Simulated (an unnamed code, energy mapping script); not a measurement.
## BaMn2P2: exchange couplings from total energies

Wanted: the magnetic order of BaMn2P2, its couplings and an estimate of its ordering temperature, by LDA.

Main program and level: unnamed code; LDA, cutoff 520 eV; plane waves, collinear spin, no spin–orbit coupling.

In doubt: warnings of the run leave room for a lower electronic state (steps 2, 4, 5, 6), so energies may not be the lowest and differences between runs may mislead.

## (1) Starting point

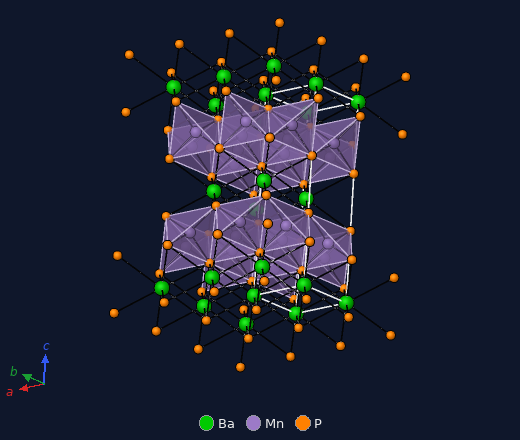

The cell as given, from a free direction (barium green, manganese light purple, phosphorus orange). 2×2×1 cells are drawn. This picture shows the conventional cell, with its axes. Some periodic images of atoms are drawn too.

A plain semilocal functional is the cheapest rung. It tends to spread open shells too far. Settings are also changed on purpose: cutoff 520 eV.

## (2) Order 1: parallel, cell A of 5 atoms

Each cell gets its own parallel run on the same mesh, so that most of the mesh error cancels in the differences.

Input file input.yaml:

```yaml
crystal:
  lattice:
    - [0.0, -4.037, 0.0]
    - [4.037, 0.0, 0.0]
    - [-2.0185, 2.0185, 6.5305]
  atoms:
    - { symbol: Ba, position: [0.0, 0.0, 0.0] }
    - { symbol: Mn, position: [0.75, 0.25, 0.5], spin: 3.5 }
    - { symbol: Mn, position: [0.25, 0.75, 0.5], spin: 3.5 }
    - { symbol: P, position: [0.357, 0.357, 0.714] }
    - { symbol: P, position: [0.643, 0.643, 0.286] }
magnetization:
  spin_polarized: true
kpoints:
  mp_grid: { grid: [8, 8, 8] }
hamiltonian:
  xc: lda
scf:
  occupations: { method: fermi_dirac, width: 0.1 }
output:
  eigenvalues: true
basis:
  ecutwfc: 520.0
```

Started as:

```
$ dft run input.yaml --threads 4 --pin off --max-ram 8192MiB --backend cpu --events-out ev --progress --plain --runs-dir out
```

Numbers of over 12 decimals in the logs are rounded to 6 here.

What it wrote:

```text
Engine: dft, aarch64-unknown-linux-gnu
Pseudopotentials: kind: paw
Pseudopotential: Ba, paw, valence charge 10, recommended cutoff 420 eV (normal), Ba.paw
Pseudopotential: Mn, paw, valence charge 15, recommended cutoff 420 eV (normal), Mn.paw
Pseudopotential: P, paw, valence charge 5, recommended cutoff 420 eV (normal), P.paw
Functional definition: SPW92
  exchange = slater_x
  correlation = pw_c
Crystal: 5 atoms, lattice volume = 106.430 Å³
Basis set: ecut = 520 eV, 2873 PW (Γ)
Bands: 35, of which v1, the nominal top of the filled ones, is band 25 counted from 1 (24 counted from 0)
Symmetry: 16 space group operations
Space group: I4/mmm (ITA 139), of the structure as read, at distance tolerance 4.7e-5 Å
Magnetic group: BNS 139.531 (UNI 1191), of the structure as read, at distance tolerance 4.7e-5 Å
k-points: 59 of 512
Non-local potential: Ba, projectors of the file, l = 0: 3, l = 1: 2, l = 2: 2, l = 3: 2
Non-local potential: Mn, projectors of the file, l = 0: 3, l = 1: 2, l = 2: 3, l = 3: 1
Non-local potential: P, projectors of the file, l = 0: 2, l = 1: 2, l = 2: 2
PAW form: soft (Blöchl's): semilocal exchange-correlation on the pseudo side does not see the compensation charge
PAW frozen core: Ba, regenerated for the run's functional, and the local potential with it (the file was generated under x = pbe(κ = 0.804, μ = 0.219515), c = pbe(β = 0.066725))
PAW frozen core: Mn, regenerated for the run's functional, and the local potential with it (the file was generated under x = pbe(κ = 0.804, μ = 0.219515), c = pbe(β = 0.066725))
PAW frozen core: P, regenerated for the run's functional, and the local potential with it (the file was generated under x = pbe(κ = 0.804, μ = 0.219515), c = pbe(β = 0.066725))
PAW one-centre angular grid: Ba, 194 points (default); XC on 64 Gauss nodes
PAW one-centre angular grid: Mn, 590 points (default); XC on 64 Gauss nodes
PAW one-centre angular grid: P, 110 points (default); XC on 64 Gauss nodes
Initial density: superposition of atomic densities (chi_scale 0.1, normalization cell, long waves kept (reshape's long-wave potential 0.04 eV rms))
Starting moments: Σ|m| = 7 μB on 2 of 5 sites
Initial wavefunctions: pseudopotential atomic-orbital guess
Functional: x = slater, c = lda
SCF iter   1: F=—  HF=-14917.655506 eV  |F-HF|=—  |Δ(HF+E_count)|=         —  Δρ=7.68e-2 (↑7.68e-2 ↓2.84e-2)  dr2=5.89e0  dr2_m=2.48e0  M=4.502 μB ∫|m|=5.007 μB  β_m=0.30  ethr=3.10e-3  ⟨swp⟩=10.4  Hψ=22917  notcnv=0  defer=1
Mixer restart at iter 1: flushing history
preconditioner: auto → Kerker (q_TF=auto, 2.406 Å⁻¹)  [metal: Δε(μ)=0.006 eV  Ē_g=7.900 eV  σ=0.100 eV  W_gap=0.02  n_scr=32 (ndim 8)  ℏωp=20.4 eV  f_vac=0.000  D(μ)=4.15/eV (n_scr^D=32)]
spin=Collinear: Kerker preconditioning applied to the charge; magnetization (m = ρ↑ − ρ↓) channel mixes plain (no charge-response kernel on spin).
SCF iter   2: F=—  HF=-14915.753125 eV  |F-HF|=—  |Δ(HF+E_count)|=         —  Δρ=2.70e-2 (↑2.70e-2 ↓2.54e-2)  dr2=1.04e0  dr2_m=5.91e-1  M=4.845 μB ∫|m|=5.357 μB  β_m=0.30  ethr=3.10e-3  ⟨swp⟩=3.8  Hψ=8640  notcnv=0  defer=22
Mixer restart at iter 2: flushing history
SCF iter   3: F=—  HF=-14915.825244 eV  |F-HF|=—  |Δ(HF+E_count)|=   7.21e-2  Δρ=2.11e-2 (↑1.48e-2 ↓2.11e-2)  dr2=4.64e-1  dr2_m=2.61e-1  M=4.868 μB ∫|m|=5.382 μB  β_m=0.61  ethr=2.08e-3  ⟨swp⟩=2.5  Hψ=5170  notcnv=0  defer=24
SCF iter   4: F=—  HF=-14916.687720 eV  |F-HF|=—  |Δ(HF+E_count)|=   8.62e-1  Δρ=2.16e-2 (↑2.16e-2 ↓1.57e-2)  dr2=7.17e-2  dr2_m=3.24e-1  M=4.248 μB ∫|m|=4.821 μB  β_m=0.65  ethr=9.28e-4  ⟨swp⟩=3.8  Hψ=9146  notcnv=0  defer=23
SCF iter   5: F=—  HF=-14916.656744 eV  |F-HF|=—  |Δ(HF+E_count)|=         —  Δρ=9.22e-3 (↑6.96e-3 ↓9.22e-3)  dr2=1.00e-1  dr2_m=5.87e-2  M=4.125 μB ∫|m|=4.719 μB  β_m=0.65  ethr=1.43e-4  ⟨swp⟩=3.1  Hψ=8667  notcnv=0  defer=33
Mixer restart at iter 5: flushing history
SCF iter   6: F=—  HF=-14916.641936 eV  |F-HF|=—  |Δ(HF+E_count)|=   1.48e-2  Δρ=6.29e-3 (↑6.29e-3 ↓4.68e-3)  dr2=2.79e-2  dr2_m=2.66e-2  M=4.041 μB ∫|m|=4.631 μB  β_m=0.79  ethr=1.43e-4  ⟨swp⟩=2.1  Hψ=5237  notcnv=0  defer=40
SCF iter   7: F=—  HF=-14916.645689 eV  |F-HF|=—  |Δ(HF+E_count)|=   3.75e-3  Δρ=5.67e-3 (↑5.67e-3 ↓1.15e-3)  dr2=2.05e-2  dr2_m=9.44e-3  M=4.080 μB ∫|m|=4.657 μB  β_m=0.63  ethr=5.57e-5  ⟨swp⟩=2.1  Hψ=8004  notcnv=0  defer=41
SCF iter   8: F=—  HF=-14916.635054 eV  |F-HF|=—  |Δ(HF+E_count)|=   1.06e-2  Δρ=8.71e-4 (↑8.71e-4 ↓7.94e-4)  dr2=2.67e-3  dr2_m=1.55e-5  M=4.025 μB ∫|m|=4.602 μB  β_m=0.81  ethr=4.11e-5  ⟨swp⟩=2.1  Hψ=7993  notcnv=0  defer=42
SCF iter   9: F=—  HF=-14916.636056 eV  |F-HF|=—  |Δ(HF+E_count)|=   1.00e-3  Δρ=2.97e-4 (↑2.97e-4 ↓1.03e-4)  dr2=2.28e-4  dr2_m=1.70e-5  M=4.059 μB ∫|m|=4.634 μB  β_m=0.86  ethr=5.35e-6  ⟨swp⟩=2.8  Hψ=7713  notcnv=0  defer=42
SCF iter  10: F=—  HF=-14916.636022 eV  |F-HF|=—  |Δ(HF+E_count)|=   3.43e-5  Δρ=1.14e-4 (↑1.14e-4 ↓3.28e-5)  dr2=1.92e-5  dr2_m=4.25e-6  M=4.061 μB ∫|m|=4.636 μB  β_m=0.90  ethr=4.57e-7  ⟨swp⟩=1.7  Hψ=4617  notcnv=0  defer=42
SCF iter  11: F=—  HF=-14916.636020 eV  |F-HF|=—  |Δ(HF+E_count)|=   2.30e-6  Δρ=4.16e-5 (↑4.16e-5 ↓8.34e-6)  dr2=3.49e-6  dr2_m=3.25e-7  M=4.061 μB ∫|m|=4.636 μB  β_m=0.95  ethr=3.84e-8  ⟨swp⟩=1.9  Hψ=4551  notcnv=0  defer=42
SCF iter  12: F=—  HF=-14916.636019 eV  |F-HF|=—  |Δ(HF+E_count)|=   3.31e-7  Δρ=3.53e-6 (↑3.53e-6 ↓2.68e-6)  dr2=2.24e-8  dr2_m=7.48e-9  M=4.061 μB ∫|m|=4.636 μB  β_m=0.98  ethr=6.98e-9  ⟨swp⟩=2.1  Hψ=5177  notcnv=0  defer=42
SCF iter  13: F=-14916.636019 eV  HF=-14916.636019 eV  |F-HF|=2.09e-8  |Δ(HF+E_count)|=   5.80e-9  Δρ=2.44e-6 (↑1.40e-6 ↓2.44e-6)  dr2=2.39e-8  dr2_m=3.98e-10  M=4.061 μB ∫|m|=4.636 μB  ethr=4.48e-11  ⟨swp⟩=6.5  Hψ=18887  notcnv=0
SCF 1 converged in 13 iterations: F = -14916.636019 eV  dr2 = 2.39e-8
  greatest PAW one-centre occupation: 1.001 electrons in one spin orbital (limit 2), on the Mn atom at site 2 (counted from 0), in its partial waves of l = 1
WARN: an SCF from antiferromagnetic starting moments (0.00, -3.50, 3.50, 0.00, 0.00 Bohr magnetons, atom by atom) was not made, by what the run has read of turns of its moments that order reads lower: the deck asks for what bars it, or types moments that do (magnetization.spin_polarized, in the input reference, names some of the keys), or the run goes by scf.lower_state_search: light, the default, which as a rule tries one only behind a close that has lost an order of both signs, or on which an open d or half-filled 4f shell of a PAW file has lost a moment that was set nearer to Hund's than to what is left; [rest of the remark cut]
SCF converged after 13 iterations
Magnetization: 4.0611 μB (27.0306 up, 22.9694 down)
Absolute magnetization: 4.6374 μB (∫|ρ↑−ρ↓|, with the PAW one-centre terms)
Spin contamination: 0.1756 ħ² per cell (⟨S²⟩ above its minimum at these occupations)
Per-site moments (μB) at R_I (Å): [(-0.012860, 1.407168), (2.023690, 1.012721), (2.023690, 1.012721), (-0.088732, 1.012721), (-0.088732, 1.012721)]
Free energy (F): -14916.636019 eV
Harris-Foulkes:  -14916.636019 eV  (|F-HF|=2.09e-8)
Internal energy: -14916.479968 eV  (E = F + TS)
E sigma→0 (E₀):  -14916.557993 eV
Entropy (-TS):   -0.156052 eV (-31.210 meV/atom)
Fermi energy:    9.930975 eV
--- Per-component energies (eV) ---
  E_band       = -614.109178
  E_kinetic    = 914.594582
  E_local      = -6472.621521  (includes V_loc(G=0)·N_el)
  E_nonlocal   = 622.522830
  E_hartree    = 2760.978794
  E_xc         = -512.578064
  E_vxc        = -545.012719  (∫ρ·V_xc dr)
  E_paw        = -8623.862467  (= ΣΔE_a)
  E_vpaw       = -655.564642  (= ΣTr[D̂ρ^β])
  E_aug_tail   = -0.000010  (compensation charges beyond the density's cutoff)
  E_ewald      = -3606.799236
  E_core_change = 1.285125  (= ΣΔE_core)
  E_smearing   = -0.156052  (= −TS)
  E_closure    = -0.000000  (closes the sum)
  Σ components = -14916.636019   (vs F -14916.636019, Δ=0.00e0)
--- Band table (eV; the first three rows and the last of 118) ---
  k-point 0 ↑: bands = [... 21 lower, 8.4157, 8.5532, 9.0832, 9.3306, 9.3306, 10.0066, 10.3831, 11.4394, ... 6 higher]
  k-point 1 ↑: bands = [... 21 lower, 8.4425, 8.5212, 9.0843, 9.3546, 9.3546, 10.0066, 10.4537, 11.0523, ... 6 higher]
  k-point 2 ↑: bands = [... 21 lower, 8.4510, 8.5323, 9.0863, 9.4164, 9.4164, 10.0066, 10.3580, 10.6229, ... 6 higher]
  k-point 58 ↓: bands = [... 21 lower, 9.2118, 9.2339, 9.2339, 10.4305, 10.4305, 10.7723, 10.7724, 11.7671, ... 6 higher]
```

The job ended after 16 s (4 threads of Arm Neoverse V1, shared host; peak memory 0.75 GiB).

Spin moment in the sphere by atom:

```
atom  spin moment in the sphere (μB)
 Ba1                           -0.01
 Mn2                            2.02
 Mn3                            2.02
  P4                           -0.09
  P5                           -0.09
```

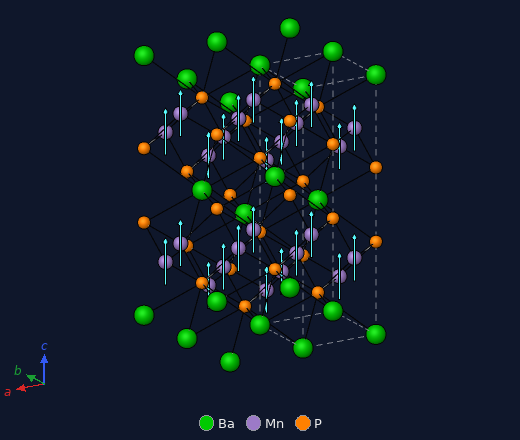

Spin moment in the sphere as arrows, the longest 2.02 μB. Up and down stand for the sign. Arrows give size and sign along the axis of quantisation, drawn up and down the page. 2×2×1 conventional cells are drawn. Some periodic images of atoms are drawn too.

The run ends ferromagnetic.

## (3) Run 2 (compensated +−; cell A, 5 atoms)

This order reverses 4 of the 4 neighbours at 2.85 Å, 0 of the 4 neighbours at 4.04 Å and 0 of the 4 neighbours at 5.71 Å, counted for an average magnetic atom.

Changes to input.yaml since step 2:

```diff
@@ -8,3 +8,3 @@
     - { symbol: Mn, position: [0.75, 0.25, 0.5], spin: 3.5 }
-    - { symbol: Mn, position: [0.25, 0.75, 0.5], spin: 3.5 }
+    - { symbol: Mn, position: [0.25, 0.75, 0.5], spin: -3.5 }
     - { symbol: P, position: [0.357, 0.357, 0.714] }
```

What it wrote:

```text
[...]
Crystal: 5 atoms, lattice volume = 106.430 Å³
Basis set: ecut = 520 eV, 2873 PW (Γ)
Bands: 35, of which v1, the nominal top of the filled ones, is band 25 counted from 1 (24 counted from 0)
Symmetry: 8 space group operations
[...]
k-points: 59 of 512 (time reversal used)
[...]
Starting moments: Σ|m| = 7 μB on 2 of 5 sites
Starting magnetic order: antiferromagnet; an inversion exchanges its spin sublattices: spin-degenerate at every k-point
[...]
SCF iter   1: F=—  HF=-14917.429074 eV  |F-HF|=—  |Δ(HF+E_count)|=         —  Δρ=2.56e-2 (↑2.56e-2 ↓2.55e-2)  dr2=4.67e0  dr2_m=7.41e-2  M=-0.000 μB ∫|m|=6.755 μB  β_m=0.30  ethr=3.10e-3  ⟨swp⟩=10.5  Hψ=23564  notcnv=0
[...]
SCF iter  12: F=-14917.083063 eV  HF=-14917.083063 eV  |F-HF|=6.59e-9  |Δ(HF+E_count)|=   3.13e-9  Δρ=1.35e-6 (↑1.35e-6 ↓1.12e-6)  dr2=8.35e-9  dr2_m=1.04e-10  M=0.000 μB ∫|m|=6.933 μB  ethr=7.74e-11  ⟨swp⟩=6.5  Hψ=17344  notcnv=0
SCF 1 converged in 12 iterations: F = -14917.083063 eV  dr2 = 8.35e-9
[...]
SCF converged after 12 iterations
Magnetization: 0.0000 μB (25.0000 up, 25.0000 down)
Absolute magnetization: 6.9330 μB (∫|ρ↑−ρ↓|, with the PAW one-centre terms)
[...]
Per-site moments (μB) at R_I (Å): [(-1.1939529125655066e-9, 1.407168), (3.057507, 1.012721), (-3.057505, 1.012721), (-1.2235793161658283e-6, 1.012721), (-1.2235793161826306e-6, 1.012721)]
Free energy (F): -14917.083063 eV
[...]
Internal energy: -14917.024299 eV  (E = F + TS)
E sigma→0 (E₀):  -14917.053681 eV
Entropy (-TS):   -0.058765 eV (-11.753 meV/atom)
Fermi energy:    10.060655 eV
[...]
--- Band table (eV; the first three rows and the last of 118) ---
  k-point 0 ↑: bands = [... 21 lower, 8.0535, 9.9542, 9.9542, 10.0811, 10.2382, 10.4458, 11.3336, 11.9691, ... 6 higher]
  k-point 1 ↑: bands = [... 21 lower, 8.0732, 9.9529, 9.9643, 9.9643, 10.0989, 10.6882, 11.3340, 11.6181, ... 6 higher]
  k-point 2 ↑: bands = [... 21 lower, 8.1444, 9.5795, 9.9905, 9.9905, 10.0864, 10.8380, 11.2500, 11.3349, ... 6 higher]
  k-point 58 ↓: bands = [... 21 lower, 7.9236, 8.3069, 8.3225, 8.6752, 10.2926, 10.3750, 10.7804, 11.3840, ... 6 higher]
```

The job ended after 24 s (4 threads; peak memory 0.74 GiB; 94 s of CPU time).

Spin moment in the sphere by atom:

```csv
atom,spin moment in the sphere (μB)
Ba1,0.00
Mn2,3.06
Mn3,-3.06
P4,0.00
P5,0.00
```

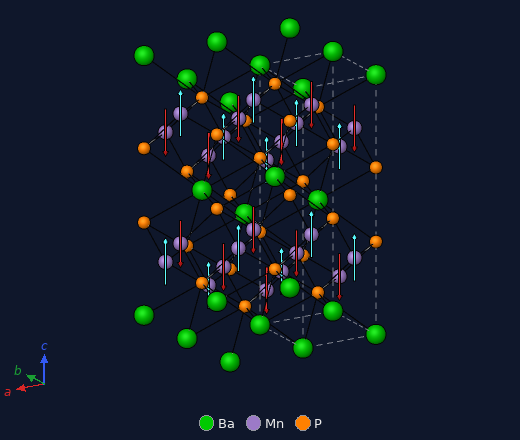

Spin moment in the sphere as arrows, the longest 3.06 μB. Up and down stand for the sign. Arrows give size and sign along the axis of quantisation, drawn up and down the page. The two directions have two colours. 2×2×1 conventional cells are drawn. Some periodic images of atoms are drawn too.

The run ends antiferromagnetic, 247.84 meV a magnetic atom below the parallel order of its cell (energies taken at zero occupation width, not the printed F).

## (4) Run 3 (parallel; cell B, 10 atoms)

The parallel order again, as the reference for this cell.

Input file input.yaml:

```yaml
crystal:
  lattice:
    - [4.037, 0.0, 0.0]
    - [-2.0185, 2.0185, 6.5305]
    - [0.0, -8.074, 0.0]
  atoms:
    - { symbol: Ba, position: [0.0, 0.0, 0.5] }
    - { symbol: Ba, position: [0.0, 0.0, 0.0] }
    - { symbol: Mn, position: [0.25, 0.5, 0.375], spin: 3.5 }
    - { symbol: Mn, position: [0.25, 0.5, 0.875], spin: 3.5 }
    - { symbol: Mn, position: [0.75, 0.5, 0.625], spin: 3.5 }
    - { symbol: Mn, position: [0.75, 0.5, 0.125], spin: 3.5 }
    - { symbol: P, position: [0.357, 0.714, 0.6785] }
    - { symbol: P, position: [0.357, 0.714, 0.1785] }
    - { symbol: P, position: [0.643, 0.286, 0.8215] }
    - { symbol: P, position: [0.643, 0.286, 0.3215] }
magnetization:
  spin_polarized: true
kpoints:
  mp_grid: { grid: [8, 8, 4] }
hamiltonian:
  xc: lda
scf:
  occupations: { method: fermi_dirac, width: 0.1 }
output:
  eigenvalues: true
basis:
  ecutwfc: 520.0
```

What it wrote:

```text
[...]
Crystal: 10 atoms, lattice volume = 212.860 Å³
Basis set: ecut = 520 eV, 5719 PW (Γ)
Bands: 69, of which v1, the nominal top of the filled ones, is band 50 counted from 1 (49 counted from 0)
Symmetry: 8 space group operations
[...]
k-points: 78 of 256
[...]
Starting moments: Σ|m| = 14 μB on 4 of 10 sites
[...]
k-point 0 ↑: bands = [... 46 lower, 8.4891, 8.5532, 8.5687, 9.0832, 9.3306, 9.3306, 10.0065, 10.1693, ... 15 higher]
  k-point 1 ↑: bands = [... 46 lower, 8.5477, 8.6271, 8.6714, 9.0037, 9.1520, 9.2350, 9.8446, 10.0876, ... 15 higher]
  k-point 2 ↑: bands = [... 46 lower, 8.7804, 8.7804, 8.8814, 8.8814, 8.9797, 8.9797, 9.8626, 9.8626, ... 15 higher]
  k-point 77 ↓: bands = [... 46 lower, 9.8059, 9.8059, 10.4279, 10.4279, 10.4896, 10.4896, 10.8785, 10.8785, ... 15 higher]
[key lines of the parts left out:]
SCF converged after 14 iterations
Magnetization: 8.1223 μB (54.0611 up, 45.9389 down)
Free energy (F): -29833.272038 eV
Fermi energy:    9.930960 eV
```

Elapsed: 1.8 min, on 4 threads; peak memory 2.2 GiB.

The run ends ferromagnetic. For each magnetic atom its energy differs from the parallel run of the first cell by 0.00 meV, an error that one common reference would have brought in.

## (5) Run 4 (compensated +−+−; cell B, 10 atoms)

This order reverses 2 of the 4 neighbours at 2.85 Å, 2 of the 4 neighbours at 4.04 Å and 4 of the 4 neighbours at 5.71 Å, counted for an average magnetic atom.

input.yaml, the sections that differ from step 4:

```yaml
crystal:
  lattice:
    - [4.037, 0.0, 0.0]
    - [-2.0185, 2.0185, 6.5305]
    - [0.0, -8.074, 0.0]
  atoms:
    - { symbol: Ba, position: [0.0, 0.0, 0.5] }
    - { symbol: Ba, position: [0.0, 0.0, 0.0] }
    - { symbol: Mn, position: [0.25, 0.5, 0.375], spin: 3.5 }
    - { symbol: Mn, position: [0.25, 0.5, 0.875], spin: -3.5 }
    - { symbol: Mn, position: [0.75, 0.5, 0.625], spin: 3.5 }
    - { symbol: Mn, position: [0.75, 0.5, 0.125], spin: -3.5 }
    - { symbol: P, position: [0.357, 0.714, 0.6785] }
    - { symbol: P, position: [0.357, 0.714, 0.1785] }
    - { symbol: P, position: [0.643, 0.286, 0.8215] }
    - { symbol: P, position: [0.643, 0.286, 0.3215] }
# magnetization, kpoints, hamiltonian, scf, output, basis: as in step 4
```

What it wrote:

```text
[...]
Crystal: 10 atoms, lattice volume = 212.860 Å³
Basis set: ecut = 520 eV, 5719 PW (Γ)
Bands: 69, of which v1, the nominal top of the filled ones, is band 50 counted from 1 (49 counted from 0)
Symmetry: 4 space group operations
[...]
k-points: 78 of 256
[...]
Starting moments: Σ|m| = 14 μB on 4 of 10 sites
[...]
k-point 0 ↑: bands = [... 46 lower, 9.2351, 9.3140, 10.1278, 10.1691, 10.4079, 10.5811, 10.7326, 10.8020, ... 15 higher]
  k-point 1 ↑: bands = [... 46 lower, 9.2501, 9.3022, 10.1132, 10.1881, 10.3545, 10.5861, 10.6660, 10.7238, ... 15 higher]
  k-point 2 ↑: bands = [... 46 lower, 9.3326, 9.4272, 10.0591, 10.0770, 10.4148, 10.6163, 10.6646, 10.7620, ... 15 higher]
  k-point 77 ↓: bands = [... 46 lower, 8.9628, 9.0803, 9.3459, 9.7472, 9.8101, 9.8190, 10.5850, 10.6384, ... 15 higher]
[key lines of the parts left out:]
SCF converged after 13 iterations
Magnetization: 0.0000 μB (50.0000 up, 50.0000 down)
Free energy (F): -29833.691972 eV
Fermi energy:    9.930436 eV
```

Wall time 64 s (4 threads); peak memory 2.1 GiB.

The run ends antiferromagnetic, 111.43 meV a magnetic atom below the parallel order of its cell (energies taken at zero occupation width, not the printed F).

## (6) Uncompensated +++− start in cell B (10 atoms)

This order reverses 2 of the 4 neighbours at 2.85 Å, 1 of the 4 neighbours at 4.04 Å and 2 of the 4 neighbours at 5.71 Å, counted for an average magnetic atom.

Changes to input.yaml since step 5:

```diff
@@ -9,3 +9,3 @@
     - { symbol: Mn, position: [0.25, 0.5, 0.375], spin: 3.5 }
-    - { symbol: Mn, position: [0.25, 0.5, 0.875], spin: -3.5 }
+    - { symbol: Mn, position: [0.25, 0.5, 0.875], spin: 3.5 }
     - { symbol: Mn, position: [0.75, 0.5, 0.625], spin: 3.5 }
```

What it wrote:

```text
[...]
Crystal: 10 atoms, lattice volume = 212.860 Å³
Basis set: ecut = 520 eV, 5719 PW (Γ)
Bands: 69, of which v1, the nominal top of the filled ones, is band 50 counted from 1 (49 counted from 0)
Symmetry: 2 space group operations
[...]
k-points: 78 of 256 (time reversal used)
[...]
Starting moments: Σ|m| = 14 μB on 4 of 10 sites
[...]
k-point 0 ↑: bands = [... 46 lower, 8.6094, 8.7818, 9.4249, 9.6141, 9.7342, 10.1934, 10.3234, 10.4028, ... 15 higher]
  k-point 1 ↑: bands = [... 46 lower, 8.7560, 8.8946, 9.3203, 9.5293, 9.5447, 10.1469, 10.3518, 10.3782, ... 15 higher]
  k-point 2 ↑: bands = [... 46 lower, 8.6917, 9.2061, 9.2500, 9.3192, 9.3681, 10.0249, 10.3954, 10.4588, ... 15 higher]
  k-point 77 ↓: bands = [... 46 lower, 9.6221, 9.7044, 9.8052, 10.2462, 10.4502, 10.5747, 10.8400, 10.9209, ... 15 higher]
[key lines of the parts left out:]
SCF converged after 18 iterations
Magnetization: 5.0046 μB (52.5023 up, 47.4977 down)
Free energy (F): -29833.663061 eV
Fermi energy:    9.956820 eV
```

It took 3.5 min on 4 threads; peak memory 2.2 GiB.

The run ends ferrimagnetic, 104.62 meV a magnetic atom below the parallel order of its cell (energies taken at zero occupation width, not the printed F).

(Part 1 of 2 ends here.)

[Logs and program files are shortened in this print: banners, set-up blocks, solver, clock and traceback lines can be left out without a mark of their own.]

[Logs are printed without paths, hosts, clocks, repeated set-up lines and the standing remarks that a program may print on its own settings, such as how far it seeks lower states.]

[Hosts, paths, dates, database ids (printed as entryN), source tags and the programs' standing remarks are cut or masked in the printed files.]

[Where a cell is said to come from a database of computed structures, the database is the Materials Project.]
